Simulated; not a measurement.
# The series with 5 electrons, B to Mt¹⁰⁴⁺

What does a rising nuclear charge do to the levels of a fixed set of electrons? The series is run ion by ion, each ion in its NIST ground configuration.

The numbers are computed with a radial shooting solver on a logarithmic mesh, Libxc functionals (scalar-relativistic Kohn-Sham, PBEsol, spin-polarised, spherical densities, finite nucleus; open shells are filled with parallel spins first), except any that are marked as measured or tabulated.

## Step 1: The atom as given

* electrons: 5
* ions: B, Al⁸⁺, Sc¹⁶⁺, Cu²⁴⁺, Rb³²⁺, Rh⁴⁰⁺, I⁴⁸⁺, Pm⁵⁶⁺, Tm⁶⁴⁺, Ir⁷²⁺, At⁸⁰⁺, Np⁸⁸⁺, Md⁹⁶⁺, Mt¹⁰⁴⁺
* configuration: NIST ground configuration of each

In the logs a row gives level, spin channel, occupation and eigenvalue; Etot, Ekin, Encl (electron-nucleus), Eh (Hartree) and Exc are energies, all in hartree; err is the last residual, it the number of iterations.

## Step 2: B, [He] 2s2 2p1

Settings of this run:

```text
Z 5
configuration [He] 2s2 2p1
relativity scalar-relativistic
functional pbe_sol,pbe_sol
spin polarised
nucleus finite rms 2.406 fm
c 137.035999084
```

Log:

```text
1s      1   1.0000          -6.59689254
2s      1   1.0000          -0.36091768
2p      1   1.0000          -0.14606330
1s      2   1.0000          -6.58609798
2s      2   1.0000          -0.31659753
2p      2   0.0000          -0.10559396
Etot -24.47978250791752
Ekin 24.379487157722096
Encl -56.74229357646564
Eh 11.552151523120488
Exc -3.669127612294462
err 1.6539826082245054e-09
it 13
```

2p up is the highest filled level (-3.975 eV).

Radial moments (bohr):

```
  level  occupation  energy (eV)     <r>  outermost maximum (interpolated)  90 % within  nodes
  1s up           1      -179.51  0.3306                             0.211        0.595      0
1s down           1      -179.22  0.3300                             0.211        0.593      0
  2s up           1       -9.821   1.945                              1.52         3.10      1
2s down           1       -8.615   1.979                              1.53         3.17      1
  2p up           1       -3.975   2.253                              1.57         3.85      0
2p down           0       -2.873   2.379                              1.61         4.13      0
```

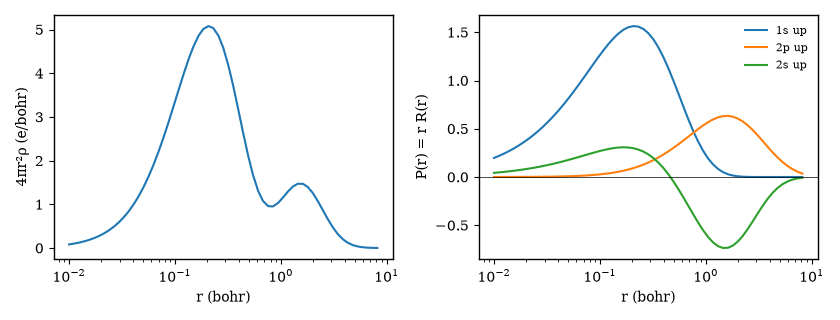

Radial density (left) and radial functions of outer levels (right).

## Step 3: Al⁸⁺, [He] 2s2 2p1

Settings of this run:

```text
Z 13
configuration [He] 2s2 2p1 3s0 3p0
relativity scalar-relativistic
functional pbe_sol,pbe_sol
spin polarised
nucleus finite rms 3.061 fm
c 137.035999084
```

Log:

```text
1s      1   1.0000         -66.53028636
2s      1   1.0000         -12.35302052
2p      1   1.0000         -11.30010504
3s      1   0.0000          -4.67977696
3p      1   0.0000          -4.37023002
1s      2   1.0000         -66.43218809
2s      2   1.0000         -12.14912582
2p      2   0.0000         -11.06239112
3s      2   0.0000          -4.62880414
3p      2   0.0000          -4.31504258
Etot -203.8083687645457
Ekin 204.45502608139395
Encl -435.52923586069414
Eh 38.301478134282945
Exc -11.035637119528449
err 3.971024618788938e-10
it 13
```

Highest occupied level: 2p up at -307.49 eV.

## Step 4: Sc¹⁶⁺, [He] 2s2 2p1

Settings of this run:

```text
Z 21
configuration [He] 2s2 2p1 3s0 3p0
relativity scalar-relativistic
functional pbe_sol,pbe_sol
spin polarised
nucleus finite rms 3.5459 fm
c 137.035999084
```

Log:

```text
1s      1   1.0000        -191.34455551
2s      1   1.0000         -40.60154021
2p      1   1.0000         -38.58928679
3s      1   0.0000         -16.57738196
3p      1   0.0000         -15.94929444
1s      2   1.0000        -191.15440141
2s      2   1.0000         -40.24292251
2p      2   0.0000         -38.15421772
3s      2   0.0000         -16.48479952
3p      2   0.0000         -15.84532209
Etot -561.5433056392042
Ekin 567.2931781671525
Encl -1175.4507048807989
Eh 65.05530374630979
Exc -18.441082671867676
err 1.1380283106502818e-09
it 13
```

The top filled level is 2p up, -1050.1 eV.

## Step 5: Cu²⁴⁺, [He] 2s2 2p1

Settings of this run:

```text
Z 29
configuration [He] 2s2 2p1 3s0 3p0
relativity scalar-relativistic
functional pbe_sol,pbe_sol
spin polarised
nucleus finite rms 3.8823 fm
c 137.035999084
```

Log:

```text
1s      1   1.0000        -382.32643225
2s      1   1.0000         -85.47378723
2p      1   1.0000         -82.12825535
3s      1   0.0000         -35.79741045
3p      1   0.0000         -34.74510657
1s      2   1.0000        -382.04299722
2s      2   1.0000         -84.95818651
2p      2   0.0000         -81.49500490
3s      2   0.0000         -35.66194307
3p      2   0.0000         -34.59143510
Etot -1101.51556822815
Ekin 1123.9559440663295
Encl -2291.7382624270367
Eh 92.25657444680073
Exc -25.98982431424337
err 1.6476356347121625e-09
it 13
```

The top filled level is 2p up, -2234.8 eV.

## Step 6: Rb³²⁺, [He] 2s2 2p1

Settings of this run:

```text
Z 37
configuration [He] 2s2 2p1 3s0 3p0
relativity scalar-relativistic
functional pbe_sol,pbe_sol
spin polarised
nucleus finite rms 4.2036 fm
c 137.035999084
```

Log:

```text
1s      1   1.0000        -641.60424777
2s      1   1.0000        -147.61375659
2p      1   1.0000        -142.17386237
3s      1   0.0000         -62.55910944
3p      1   0.0000         -60.86440397
1s      2   1.0000        -641.22642052
2s      2   1.0000        -146.93741434
2p      2   0.0000        -141.34136352
3s      2   0.0000         -62.37911409
3p      2   0.0000         -60.65987431
Etot -1829.7397943383598
Ekin 1892.2172463399804
Encl -3808.343019453619
Eh 120.14051649447512
Exc -33.75453771919631
err 3.7862051205146234e-10
it 13
```

The top filled level is 2p up, -3868.7 eV.

## Step 7: Rh⁴⁰⁺, [He] 2s2 2p1

Settings of this run:

```text
Z 45
configuration [He] 2s2 2p1 3s0 3p0
relativity scalar-relativistic
functional pbe_sol,pbe_sol
spin polarised
nucleus finite rms 4.4945 fm
c 137.035999084
```

Log:

```text
1s      1   1.0000        -972.20768660
2s      1   1.0000        -227.94922128
2p      1   1.0000        -219.08342672
3s      1   0.0000         -97.18047058
3p      1   0.0000         -94.45874376
1s      2   1.0000        -971.73429378
2s      2   1.0000        -227.10700691
2p      2   0.0000        -218.05030863
3s      2   0.0000         -96.95374003
3p      2   0.0000         -94.20179836
Etot -2754.714482163459
Ekin 2898.1930004878873
Encl -5760.048679549302
Eh 148.9572772072523
Exc -41.81608030929689
err 4.5831889113958175e-10
it 13
```

2p up is the highest filled level (-5961.6 eV).

## Step 8: I⁴⁸⁺, [He] 2s2 2p1

Settings of this run:

```text
Z 53
configuration [He] 2s2 2p1 3s0 3p0
relativity scalar-relativistic
functional pbe_sol,pbe_sol
spin polarised
nucleus finite rms 4.75 fm
c 137.035999084
```

Log:

```text
1s      1   1.0000       -1378.25134556
2s      1   1.0000        -327.75194391
2p      1   1.0000        -313.31545261
3s      1   0.0000        -140.09578139
3p      1   0.0000        -135.72452439
1s      2   1.0000       -1377.68123005
2s      2   1.0000        -326.73724111
2p      2   0.0000        -312.07999121
3s      2   0.0000        -139.81938599
3p      2   0.0000        -135.41309966
Etot -3887.9331857398975
Ekin 4179.050026541712
Encl -8195.709205407496
Eh 178.99710797569185
Exc -50.27111484980513
err 6.9585396044787e-10
it 13
```

The top filled level is 2p up, -8525.7 eV.

## Step 9: Pm⁵⁶⁺, [He] 2s2 2p1

Settings of this run:

```text
Z 61
configuration [He] 2s2 2p1 3s0 3p0
relativity scalar-relativistic
functional pbe_sol,pbe_sol
spin polarised
nucleus finite rms 4.962 fm
c 137.035999084
```

Log:

```text
1s      1   1.0000       -1865.21392428
2s      1   1.0000        -448.73044003
2p      1   1.0000        -425.43392310
3s      1   0.0000        -191.88399880
3p      1   0.0000        -184.90545902
1s      2   1.0000       -1864.54611618
2s      2   1.0000        -447.53495371
2p      2   0.0000        -423.99397817
3s      2   0.0000        -191.55407884
3p      2   0.0000        -184.53684584
Etot -5244.652147751385
Ekin 5787.3345201857055
Encl -11183.358263108803
Eh 210.61201355722835
Exc -59.24041838551622
err 9.95387821834521e-09
it 12
```

Highest occupied level: 2p up at -11576.6 eV.

## Step 10: Tm⁶⁴⁺, [He] 2s2 2p1

Settings of this run:

```text
Z 69
configuration [He] 2s2 2p1 3s0 3p0
relativity scalar-relativistic
functional pbe_sol,pbe_sol
spin polarised
nucleus finite rms 5.2256 fm
c 137.035999084
```

Log:

```text
1s      1   1.0000       -2440.33697883
2s      1   1.0000        -593.16771207
2p      1   1.0000        -556.11486495
3s      1   0.0000        -253.31075222
3p      1   0.0000        -242.29634659
1s      2   1.0000       -2439.57094445
2s      2   1.0000        -591.78121744
2p      2   0.0000        -554.46778188
3s      2   0.0000        -252.92222128
3p      2   0.0000        -241.86698864
Etot -6844.994818488767
Ekin 7797.760821250762
Encl -14818.118958765792
Eh 244.24371197250025
Exc -68.88039294623776
err 8.405988727742924e-09
it 12
```

The top filled level is 2p up, -15132.7 eV.

## Step 11: Ir⁷²⁺, [He] 2s2 2p1

Settings of this run:

```text
Z 77
configuration [He] 2s2 2p1 3s0 3p0
relativity scalar-relativistic
functional pbe_sol,pbe_sol
spin polarised
nucleus finite rms 5.4032 fm
c 137.035999084
```

Log:

```text
1s      1   1.0000       -3113.29073664
2s      1   1.0000        -764.14166816
2p      1   1.0000        -706.15483692
3s      1   0.0000        -325.39468201
3p      1   0.0000        -308.24803066
1s      2   1.0000       -3112.42676508
2s      2   1.0000        -762.55166933
2p      2   0.0000        -704.29729118
3s      2   0.0000        -324.94077255
3p      2   0.0000        -307.75321225
Etot -8715.774879965791
Ekin 10319.100923962931
Encl -19235.94349399138
Eh 280.4708319558522
Exc -79.4031418931934
err 8.095053245863399e-09
it 12
```

The top filled level is 2p up, -19215.5 eV.

## Step 12: At⁸⁰⁺, [He] 2s2 2p1

Settings of this run:

```text
Z 85
configuration [He] 2s2 2p1 3s0 3p0
relativity scalar-relativistic
functional pbe_sol,pbe_sol
spin polarised
nucleus finite rms 5.5391 fm
c 137.035999084
```

Log:

```text
1s      1   1.0000       -3897.10575166
2s      1   1.0000        -965.85813149
2p      1   1.0000        -876.48218569
3s      1   0.0000        -409.50637788
3p      1   0.0000        -383.17390187
1s      2   1.0000       -3896.14548942
2s      2   1.0000        -964.04946064
2p      2   0.0000        -874.40991682
3s      2   0.0000        -408.97795282
3p      2   0.0000        -382.60726346
Etot -10893.096634714264
Ekin 13513.48683605431
Encl -24635.553321449846
Eh 320.0763179845941
Exc -91.10646730332104
err 7.70111855290527e-09
it 12
```

Highest occupied level: 2p up at -23850 eV.

## Step 13: Np⁸⁸⁺, [He] 2s2 2p1

Settings of this run:

```text
Z 93
configuration [He] 2s2 2p1 3s0 3p0
relativity scalar-relativistic
functional pbe_sol,pbe_sol
spin polarised
nucleus finite rms 5.7436 fm
c 137.035999084
```

Log:

```text
1s      1   1.0000       -4809.53088335
2s      1   1.0000       -1204.16520296
2p      1   1.0000       -1068.17140712
3s      1   0.0000        -507.51842763
3p      1   0.0000        -467.55823293
1s      2   1.0000       -4808.47805279
2s      2   1.0000       -1202.11959971
2p      2   0.0000       -1065.87875101
3s      2   0.0000        -506.90292597
3p      2   0.0000        -466.91100531
Etot -13426.20789909644
Ekin 17628.60008127492
Encl -31314.538815529842
Eh 364.1536563987527
Exc -104.42282124026912
err 1.6487264660765253e-08
it 11
```

2p up is the highest filled level (-29066 eV).

## Step 14: Md⁹⁶⁺, [He] 2s2 2p1

Settings of this run:

```text
Z 101
configuration [He] 2s2 2p1 3s0 3p0
relativity scalar-relativistic
functional pbe_sol,pbe_sol
spin polarised
nucleus finite rms 5.8921 fm
c 137.035999084
```

Log:

```text
1s      1   1.0000       -5875.81142168
2s      1   1.0000       -1487.50716916
2p      1   1.0000       -1282.45857322
3s      1   0.0000        -622.07808606
3p      1   0.0000        -561.96605408
1s      2   1.0000       -5874.67303462
2s      2   1.0000       -1485.20272144
2p      2   0.0000       -1279.93764256
3s      2   0.0000        -621.35774021
3p      2   0.0000        -561.22574246
Etot -16385.17672158089
Ekin 23064.828411405302
Encl -39744.311455676274
Eh 414.3305300071919
Exc -120.02420731711175
err 1.6411159959656537e-08
it 11
```

The top filled level is 2p up, -34897 eV.

## Step 15: Mt¹⁰⁴⁺, [He] 2s2 2p1

Settings of this run:

```text
Z 109
configuration [He] 2s2 2p1 3s0 3p0
relativity scalar-relativistic
functional pbe_sol,pbe_sol
spin polarised
nucleus finite rms 6.0196 fm
c 137.035999084
```

Log:

```text
1s      1   1.0000       -7132.36346017
2s      1   1.0000       -1828.38094203
2p      1   1.0000       -1520.76320857
3s      1   0.0000        -757.00988522
3p      1   0.0000        -667.05641054
1s      2   1.0000       -7131.15134141
2s      2   1.0000       -1825.79179848
2p      2   0.0000       -1518.00234003
3s      2   0.0000        -756.15889810
3p      2   0.0000        -666.20463787
Etot -19871.471173904378
Ekin 30488.892850355558
Encl -50694.481417821444
Eh 473.107667347571
Exc -138.9902737860644
err 1.7165125169797335e-08
it 11
```

Highest occupied level: 2p up at -41382 eV.

## Step 16: What came out

```
   ion  E (hartree)  ε(1s down) (eV)  ε(2s up) (eV)  ε(2s down) (eV)  ε(2p up) (eV)  ε(2p down, empty) (eV)  <r>(2p up) (bohr)
     B    -24.47978          -179.22         -9.821           -8.615         -3.975                  -2.873              2.253
  Al⁸⁺   -203.80837          -1807.7        -336.14          -330.59        -307.49                 -301.02             0.4726
 Sc¹⁶⁺   -561.54331          -5201.6        -1104.8          -1095.1        -1050.1                 -1038.2             0.2676
 Cu²⁴⁺  -1101.51557         -10395.9        -2325.9          -2311.8        -2234.8                 -2217.6             0.1863
 Rb³²⁺  -1829.73979         -17448.7        -4016.8          -3998.4        -3868.7                 -3846.1             0.1425
 Rh⁴⁰⁺  -2754.71448           -26442        -6202.8          -6179.9        -5961.6                 -5933.5             0.1150
  I⁴⁸⁺  -3887.93319           -37489        -8918.6          -8891.0        -8525.7                 -8492.1            0.09603
 Pm⁵⁶⁺   -5244.6521           -50737       -12210.6         -12178.0       -11576.6                -11537.5            0.08216
 Tm⁶⁴⁺   -6844.9948           -66384       -16140.9         -16103.2       -15132.7                -15087.8            0.07152
 Ir⁷²⁺   -8715.7749           -84693         -20793           -20750       -19215.5                -19164.9            0.06308
 At⁸⁰⁺  -10893.0966          -106020         -26282           -26233         -23850                  -23794            0.05620
 Np⁸⁸⁺  -13426.2079          -130845         -32767           -32711         -29066                  -29004            0.05047
 Md⁹⁶⁺  -16385.1767          -159858         -40477           -40414         -34897                  -34829            0.04560
Mt¹⁰⁴⁺  -19871.4712          -194049         -49753           -49682         -41382                  -41307            0.04141
```

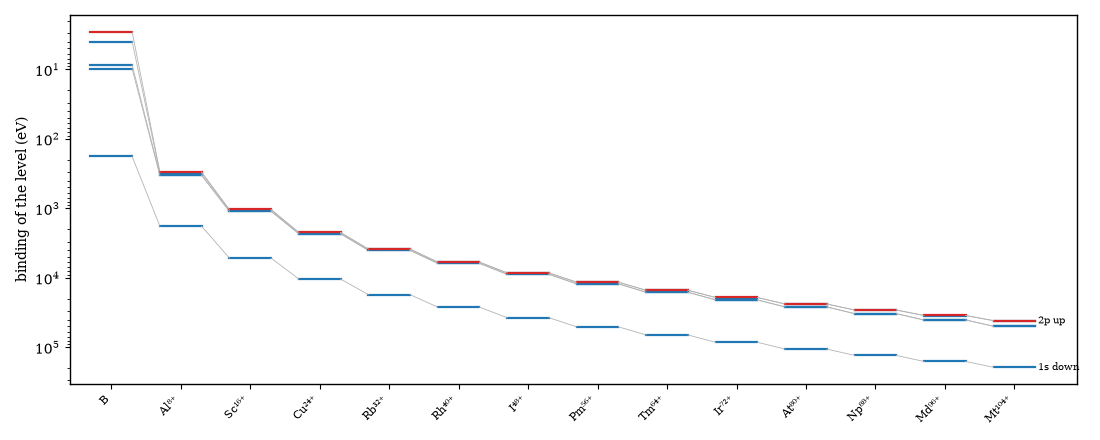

The outer levels along the series, on a logarithmic scale; empty levels red.

In words: From B to Mt¹⁰⁴⁺ the 2p up level deepens by a factor 10412 and shrinks by a factor 54.4. The order of these tabulated levels, which need not hold every outer shell, does not change along the series.

Time and hardware: 14 timed runs behind this needed 0.06 to 0.07 s of wall time each (median 0.07 s), on one thread (processor not recorded).
